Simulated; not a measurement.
# CO on a two-dimensional sheet of WS₂: a line through an energy map, part 3 of 3

Aim: follow the energy of CO on a two-dimensional sheet of WS₂ (12 atoms of substrate and one adsorbate in a 2 × 2 cell) along one coordinate, height of the CO axis above the plane of S9, with the other held at distance C13-O14 = 1.309 Å.

DFT PBE+D3(BJ), scalar-relativistic, plane waves, PAW. The steps go on from the part before.

### Step 8. Grid point (1.309 Å, 3.60 Å)

The input, input.yaml:

```yaml
crystal:
  lattice:
    - [6.3190913775, 1.0e-10, 0.0]
    - [-3.1595456888, 5.4724936617, 0.0]
    - [0.0, 0.0, 21.1521285952]
  atoms:
    - { symbol: S, position: [0.1666666667, 0.3333333333, 0.1891062633] }
    - { symbol: S, position: [0.1666666667, 0.8333333333, 0.1891062633] }
    - { symbol: S, position: [0.6666666667, 0.3333333333, 0.1891062633] }
    - { symbol: S, position: [0.6666666667, 0.8333333333, 0.1891062633] }
    - { symbol: W, position: [0.3333333333, 0.1666666667, 0.2636171675] }
    - { symbol: W, position: [0.3333333333, 0.6666666667, 0.2636171675] }
    - { symbol: W, position: [0.8333333333, 0.1666666667, 0.2636171675] }
    - { symbol: W, position: [0.8333333333, 0.6666666667, 0.2636171675] }
    - { symbol: S, position: [0.1666666667, 0.3333333333, 0.3381280784] }
    - { symbol: S, position: [0.1666666667, 0.8333333333, 0.3381280784] }
    - { symbol: S, position: [0.6666666667, 0.3333333333, 0.3381280784] }
    - { symbol: S, position: [0.6666666667, 0.8333333333, 0.3381280784] }
    - { symbol: C, position: [0.8130916492, 0.8333333333, 0.5083237154] }
    - { symbol: O, position: [1.0202416842, 0.8333333333, 0.5083237154] }
basis:
  ecutwfc: 420
kpoints:
  mp_grid: { grid: [6, 6, 1] }
hamiltonian:
  xc: pbe
  pseudopotentials: { kind: paw, paw: { folder: soft_1 } }
  dispersion: d3bj
scf:
  occupations: { method: gaussian, width: 0.05 }
output:
  forces: true
  eigenvalues: true
efield:
  axis: 3
  dipole_correction: true
  ramp_width: 0.04
```

Command:

```sh
$ dft run input.yaml --threads 2 --pin off --max-ram 6144MiB --backend cpu --events-out ev --progress --plain --runs-dir out
```

Standard output:

```text
Warning: RAYON_NUM_THREADS=2 ignored (pool sized by the plan → 2); use --threads N
Engine: dft, x86_64-unknown-linux-gnu
Pseudopotentials: kind: paw
Pseudopotential: S, paw, valence charge 6, recommended cutoff 420 eV (normal), <dir>
Pseudopotential: W, paw, valence charge 14, recommended cutoff 420 eV (normal), <dir>
Pseudopotential: C, paw, valence charge 4, recommended cutoff 420 eV (normal), <dir>
Pseudopotential: O, paw, valence charge 6, recommended cutoff 420 eV (normal), <dir>
Functional definition: PBE
  parameter kappa = 0.804
  parameter beta = 0.06672455060314922
  exchange = pbe_x(kappa = kappa, mu = beta*pi^2/3)
  correlation = pbe_c(beta = beta)
Crystal: 14 atoms, lattice volume = 731.466 Å³
Basis set: ecut = 420 eV, 14291 PW (Γ), exchange–correlation on 90×90×288 points (8 copies of the dense FFT grid, shifted against one another)
Bands: 71, of which v1, the nominal top of the filled ones, is band 57 counted from 1 (56 counted from 0)
Symmetry: 1 space group operations
Space group: P1 (ITA 1), of the structure as read, at distance tolerance 9.0e-5 Å
k-points: 20 of 36 (time reversal used)
Non-local potential: S, projectors of the file, l = 0: 2, l = 1: 2, l = 2: 1
Non-local potential: W, projectors of the file, l = 0: 3, l = 1: 2, l = 2: 2, l = 3: 1
Non-local potential: C, projectors of the file, l = 0: 2, l = 1: 2, l = 2: 1
Non-local potential: O, projectors of the file, l = 0: 2, l = 1: 2, l = 2: 1
PAW form: soft (Blöchl's): semilocal exchange-correlation on the pseudo side does not see the compensation charge
PAW one-centre angular grid: S, 110 points (default); XC on 64 Gauss nodes
PAW one-centre angular grid: W, 590 points (default); XC on 64 Gauss nodes
PAW one-centre angular grid: C, 110 points (default); XC on 64 Gauss nodes
PAW one-centre angular grid: O, 110 points (default); XC on 64 Gauss nodes
Initial wavefunctions: pseudopotential atomic-orbital guess
Functional: x = pbe(κ = 0.804, μ = 0.2195149727645171), c = pbe(β = 0.06672455060314922)
SCF iter   1: F=—  HF=-49591.656629 eV  |F-HF|=—  |Δ(HF+E_count)|=         —  Δρ=3.28e-2  dr2=8.16e0  ethr=3.10e-3  p=-0.000 e·Å  D=-3.72e-7 V/Å  ΔV_dip=0.00 eV  dr2_dipole=3.68e-5  V_vac-E_F(+/−)=5.80/5.80 eV  ⟨swp⟩=8.4  Hψ=7451  notcnv=0
efield: sawtooth ramp at fractional position 0.8287 (placed from the atoms, in the widest stretch of the axis that holds none; the zero of the levels goes with the place), width 0.0400; the density the first Hamiltonian is built on has a dipole p = -0.000 e·Å; the dipole correction subtracts the counter field D = -3.72e-7 V/Å, which shifts the + side's vacuum level by +0.00 eV against the − side's; the planar-averaged density in the ramp window peaks in size at 6.9e-7 e/Å³
preconditioner: auto → Resta (q_TF=auto, 2.001 Å⁻¹)  ε∞=3.0  [insulator: Δε(μ)=1.922 eV  Ē_g=8.629 eV  σ=0.050 eV  W_gap=1.00  n_scr=84 (ndim 8)  ℏωp=12.3 eV  f_vac=0.616  D(μ)=0.00/eV (n_scr^D=0)  ε∞_Penn≈3.0  vacuum switching on, ρ_ref=5.4e-3 e/Å³]
SCF iter   2: F=—  HF=-49590.036860 eV  |F-HF|=—  |Δ(HF+E_count)|=    1.62e0  Δρ=2.17e-2  dr2=3.63e0  ethr=3.10e-3  p=0.001 e·Å  D=1.84e-4 V/Å  ΔV_dip=-0.00 eV  dr2_dipole=7.93e-5  V_vac-E_F(+/−)=5.60/5.61 eV  ⟨swp⟩=3.0  Hψ=2770  notcnv=0  defer=123
SCF iter   3: F=—  HF=-49589.654977 eV  |F-HF|=—  |Δ(HF+E_count)|=   3.82e-1  Δρ=1.32e-2  dr2=1.27e0  ethr=3.10e-3  p=-0.005 e·Å  D=-1.35e-3 V/Å  ΔV_dip=0.03 eV  dr2_dipole=1.90e-7  V_vac-E_F(+/−)=5.13/5.10 eV  ⟨swp⟩=3.0  Hψ=2526  notcnv=0  defer=122
SCF iter   4: F=—  HF=-49589.442739 eV  |F-HF|=—  |Δ(HF+E_count)|=   2.12e-1  Δρ=4.25e-3  dr2=1.49e-1  ethr=1.11e-3  p=-0.006 e·Å  D=-1.39e-3 V/Å  ΔV_dip=0.03 eV  dr2_dipole=1.04e-5  V_vac-E_F(+/−)=4.88/4.85 eV  ⟨swp⟩=2.4  Hψ=2607  notcnv=0  defer=124
SCF iter   5: F=—  HF=-49589.421294 eV  |F-HF|=—  |Δ(HF+E_count)|=   2.14e-2  Δρ=1.50e-3  dr2=1.92e-2  ethr=1.30e-4  p=-0.007 e·Å  D=-1.76e-3 V/Å  ΔV_dip=0.04 eV  dr2_dipole=6.72e-6  V_vac-E_F(+/−)=4.88/4.84 eV  ⟨swp⟩=2.0  Hψ=2011  notcnv=0  defer=128
SCF iter   6: F=—  HF=-49589.420022 eV  |F-HF|=—  |Δ(HF+E_count)|=   1.27e-3  Δρ=3.03e-4  dr2=8.40e-4  ethr=1.68e-5  p=-0.006 e·Å  D=-1.42e-3 V/Å  ΔV_dip=0.03 eV  dr2_dipole=8.91e-6  V_vac-E_F(+/−)=4.80/4.77 eV  ⟨swp⟩=2.0  Hψ=2070  notcnv=0  defer=128
SCF iter   7: F=—  HF=-49589.420331 eV  |F-HF|=—  |Δ(HF+E_count)|=   3.10e-4  Δρ=1.56e-4  dr2=8.53e-4  ethr=7.37e-7  p=-0.010 e·Å  D=-2.50e-3 V/Å  ΔV_dip=0.05 eV  dr2_dipole=1.73e-4  V_vac-E_F(+/−)=4.78/4.73 eV  ⟨swp⟩=2.0  Hψ=2116  notcnv=0  defer=128
SCF iter   8: F=—  HF=-49589.420285 eV  |F-HF|=—  |Δ(HF+E_count)|=   4.67e-5  Δρ=1.15e-4  dr2=2.45e-4  ethr=7.37e-7  p=-0.006 e·Å  D=-1.46e-3 V/Å  ΔV_dip=0.03 eV  dr2_dipole=2.96e-5  V_vac-E_F(+/−)=4.76/4.73 eV  ⟨swp⟩=2.0  Hψ=1836  notcnv=0  defer=128
SCF iter   9: F=—  HF=-49589.420253 eV  |F-HF|=—  |Δ(HF+E_count)|=   3.20e-5  Δρ=4.11e-5  dr2=1.82e-5  ethr=2.15e-7  p=-0.007 e·Å  D=-1.70e-3 V/Å  ΔV_dip=0.04 eV  dr2_dipole=4.25e-7  V_vac-E_F(+/−)=4.76/4.73 eV  ⟨swp⟩=2.0  Hψ=1641  notcnv=0  defer=128
SCF iter  10: F=—  HF=-49589.420136 eV  |F-HF|=—  |Δ(HF+E_count)|=   1.17e-4  Δρ=7.90e-6  dr2=1.10e-6  ethr=1.59e-8  p=-0.007 e·Å  D=-1.72e-3 V/Å  ΔV_dip=0.04 eV  dr2_dipole=9.08e-8  V_vac-E_F(+/−)=4.76/4.73 eV  ⟨swp⟩=2.0  Hψ=2236  notcnv=0  defer=128
SCF iter  11: F=-49589.420136 eV  HF=-49589.420136 eV  |F-HF|=3.99e-8  |Δ(HF+E_count)|=   9.09e-8  Δρ=2.30e-6  dr2=5.93e-8  ethr=8.77e-11  p=-0.007 e·Å  D=-1.72e-3 V/Å  ΔV_dip=0.04 eV  dr2_dipole=3.60e-10  V_vac-E_F(+/−)=4.76/4.73 eV  ⟨swp⟩=15.4  Hψ=8584  notcnv=0
SCF 1 converged in 11 iterations: F = -49589.420136 eV  dr2 = 5.93e-8
SCF converged after 11 iterations
Free energy (F): -49589.420136 eV
Harris-Foulkes:  -49589.420136 eV  (|F-HF|=3.99e-8)
Internal energy: -49589.420136 eV  (E = F + TS)
E sigma→0 (E₀):  -49589.420136 eV
Fermi energy:    0.400738 eV
Dipole field:    D = -0.001712 V/Å  (p = -0.006919 e·Å, saw-weighted, corrected)
Work function:   Φ+ = 4.7617 eV   Φ− = 4.7255 eV
Levels:          The Fermi level and band energies are counted from a zero that moves with the ramp; work functions are not
--- Per-component energies (eV) ---
  E_band       = -2046.205114
  E_kinetic    = 2771.295945
  E_local      = -68811.916255  (includes V_loc(G=0)·N_el)
  E_nonlocal   = 252.693552
  E_hartree    = 33122.248015
  E_xc         = -1895.867286
  E_vxc        = -1729.915700  (∫ρ·V_xc dr)
  E_paw        = -39438.591152  (= ΣΔE_a)
  E_vpaw       = -772.579021  (= ΣTr[D̂ρ^β])
  E_aug_tail   = 0.001352  (compensation charges beyond the density's cutoff)
  E_efield     = 0.000006  (sawtooth field / dipole correction)
  E_vefield    = -0.262611  (∫n·V_field dr)
  E_ewald      = 24414.570136
  E_disp       = -3.854449  (pairwise vdW)
  E_smearing   = -0.000000  (= −TS)
  E_closure    = -0.000000  (closes the sum)
  Σ components = -49589.420136   (vs F -49589.420136, Δ=0.00e0)
--- Forces (eV/Å), atoms counted from 1 ---
  atom   1  S     -0.00088753    -0.00002872     0.00100343
  atom   2  S      0.00025550    -0.00070069    -0.00189388
  atom   3  S      0.00053072     0.00011181     0.00106244
  atom   4  S      0.00020426     0.00022302     0.00181002
  atom   5  W     -0.00137666    -0.00638792     0.00450282
  atom   6  W     -0.00888104    -0.00141804     0.00694342
  atom   7  W      0.00348500     0.00362998     0.00732102
  atom   8  W      0.00895431     0.00205485     0.00726189
  atom   9  S      0.00077913    -0.00135938     0.01293427
  atom  10  S      0.00799271     0.00300527     0.00042977
  atom  11  S     -0.00234018     0.00030546     0.01495451
  atom  12  S      0.00053105     0.00212056     0.00735946
  atom  13  C     10.87540434    -0.00045132    -0.04527116
  atom  14  O    -10.88466445    -0.00110514    -0.01831151
  max |Σ_I F_I| component: 1.07e-4 eV/Å
--- Band table (eV; the first three rows and the last of 20) ---
  k-point 0: bands = ["-74.5129", "-74.4953", "-74.4943", "-74.4931", "-38.9601", "-38.9591", "-38.9583", "-38.7787", "-38.7128", "-38.7118", "-38.7105", "-38.6857", "-38.6855", "-38.6853", "-38.6009", "-38.6008", "-21.7282", "-15.3926", "-13.7561", "-13.2037", "-13.1998", "-13.1968", "-12.9786", "-12.9746", "-12.9715", "-9.0511", "-7.1068", "-7.1058", "-7.1040", "-6.9871", "-5.7794", "-5.7754", "-5.7735", "-5.2878", "-5.2673", "-5.0200", "-5.0139", "-5.0038", "-4.1739", "-3.9595", "-3.9590", "-3.9584", "-3.3746", "-3.3746", "-2.7567", "-2.7518", "-2.7507", "-2.7249", "-2.1273", "-2.1272", "-1.7752", "-1.7740", "-1.7730", "-1.5115", "-1.5079", "-1.5053", "-0.6814", "1.6832", "1.7034", "2.3802", "2.3805", "2.3934", "2.3939", "2.3942", "2.5120", "2.5122", "2.8108", "2.8117", "2.8127", "3.4891", "3.4912"]
  k-point 1: bands = ["-74.5117", "-74.4961", "-74.4943", "-74.4935", "-38.9463", "-38.9461", "-38.9357", "-38.7743", "-38.7165", "-38.7118", "-38.7113", "-38.6992", "-38.6991", "-38.6799", "-38.6255", "-38.6066", "-21.7282", "-15.2750", "-13.7122", "-13.3960", "-13.2087", "-13.2082", "-13.0387", "-12.9686", "-12.9682", "-9.0514", "-6.9466", "-6.9457", "-6.8891", "-6.8463", "-5.8020", "-5.7992", "-5.6009", "-5.2871", "-5.2696", "-4.9911", "-4.9682", "-4.9654", "-4.1720", "-3.9974", "-3.9966", "-3.8709", "-3.6790", "-3.2593", "-3.1073", "-2.7111", "-2.7078", "-2.6936", "-2.4203", "-2.4198", "-2.3121", "-1.9600", "-1.8548", "-1.6787", "-1.2625", "-1.2612", "-0.7325", "1.6822", "1.6924", "2.2236", "2.2654", "2.2802", "2.2875", "2.2959", "2.4082", "2.4910", "2.5968", "2.7963", "2.7999", "3.4129", "3.5935"]
  k-point 2: bands = ["-74.5083", "-74.4992", "-74.4943", "-74.4939", "-38.9146", "-38.9144", "-38.8716", "-38.7621", "-38.7321", "-38.7320", "-38.7285", "-38.7118", "-38.7115", "-38.6924", "-38.6645", "-38.6222", "-21.7282", "-14.9400", "-13.8756", "-13.5876", "-13.2257", "-13.2248", "-13.2014", "-12.9557", "-12.9552", "-9.0520", "-6.5597", "-6.5584", "-6.4679", "-6.3737", "-5.8466", "-5.8447", "-5.3019", "-5.2760", "-5.1123", "-5.0607", "-4.8420", "-4.8388", "-4.3830", "-4.1747", "-4.0922", "-4.0855", "-3.7486", "-3.6146", "-3.3564", "-3.3560", "-2.9419", "-2.7421", "-2.5897", "-2.5876", "-2.5262", "-2.1093", "-1.9758", "-1.7994", "-1.1694", "-1.1688", "-0.9789", "1.6310", "1.6730", "1.8285", "2.0220", "2.0313", "2.0581", "2.0698", "2.1855", "2.2989", "2.8234", "2.8276", "3.0901", "3.1083", "3.1129"]
  k-point 19: bands = ["-74.5046", "-74.5026", "-74.4953", "-74.4932", "-38.8945", "-38.8920", "-38.7834", "-38.7821", "-38.7546", "-38.7532", "-38.7463", "-38.7443", "-38.7128", "-38.7107", "-38.6446", "-38.6421", "-21.7281", "-14.4438", "-14.4391", "-13.4069", "-13.4013", "-13.2357", "-13.2308", "-12.9515", "-12.9464", "-9.0590", "-6.3086", "-6.3058", "-6.0937", "-6.0804", "-5.8676", "-5.8648", "-5.2907", "-5.2715", "-5.0525", "-5.0460", "-4.7136", "-4.7008", "-4.4673", "-4.4588", "-4.1753", "-4.1448", "-4.0888", "-3.8941", "-3.8923", "-3.2194", "-3.2160", "-2.5166", "-2.5133", "-2.5105", "-2.5094", "-2.2560", "-2.2433", "-1.4660", "-1.4609", "-1.1582", "-1.1580", "1.5656", "1.6258", "1.7553", "1.8093", "1.9033", "1.9335", "2.0217", "2.0246", "2.6466", "2.6570", "2.8406", "2.8431", "2.8530", "2.8577"]
```

Run time: 29 s. Hardware: 2 threads of Intel Xeon 6975P-C (Granite Rapids), shared host; peak memory 1.4 GiB.

From the log: gap on the mesh 1.92 eV; ionisation potential 5.72 eV (top face), 5.69 eV (bottom face); electron affinity 3.80 eV (top face), 3.77 eV (bottom face); dipole along +c -0.007 e·Å per cell.

### Step 9. The line in numbers

What follows sums up all 3 parts.

```
height of the CO axis above the plane of S9 (Å)  step  energy (eV)  slope (eV per Å)
                                           1.12     3          8.0             −19.0
                                           1.44     4          4.4              −6.8
                                           1.76     –          2.4              −5.6
                                           2.08     5          1.1              −3.2
                                           2.60     6         0.15              −0.7
                                           3.00     7          0.0              −0.1
                                           3.60     8          0.0               0.1
```

Energies count from the lowest point of the line. Rows without a step come from runs not printed here or follow by symmetry. Slopes come from the forces (and the stress, where the cell changes), not from differences of energies.

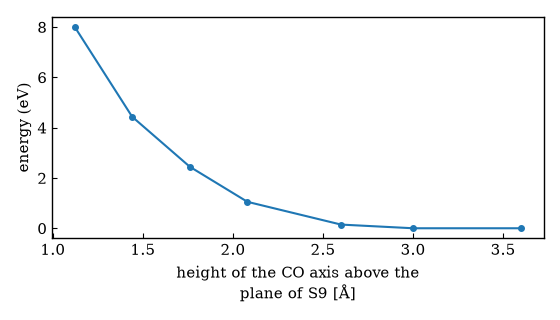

Energy along the line.

In words: The lowest point computed is at the end of the line, 3.60 Å, but the slope there points inward, so the minimum lies between it and the next point. The highest point computed, at 1.12 Å, lies 8.0 eV above the lowest. This is one cut through a surface in two coordinates; the map's lowest point lies off it. The gap on the mesh closes on part of the grid. The runs have no spin polarisation; an open-shell atom or a torn bond's fragment regains its moment more than about 2.3 Å from its partners, so points where that holds lie too high, by up to some tenths of an eV; an intact closed-shell molecule is not affected. Spin-orbit coupling is left out, which matters for the bands of W. Spin polarisation is off in the runs that give these values; a magnetic solution could lie lower.

The gaps are Kohn-Sham values of a semilocal functional, not quasiparticle or optical gaps. Such gaps usually fall short of the measured ones.
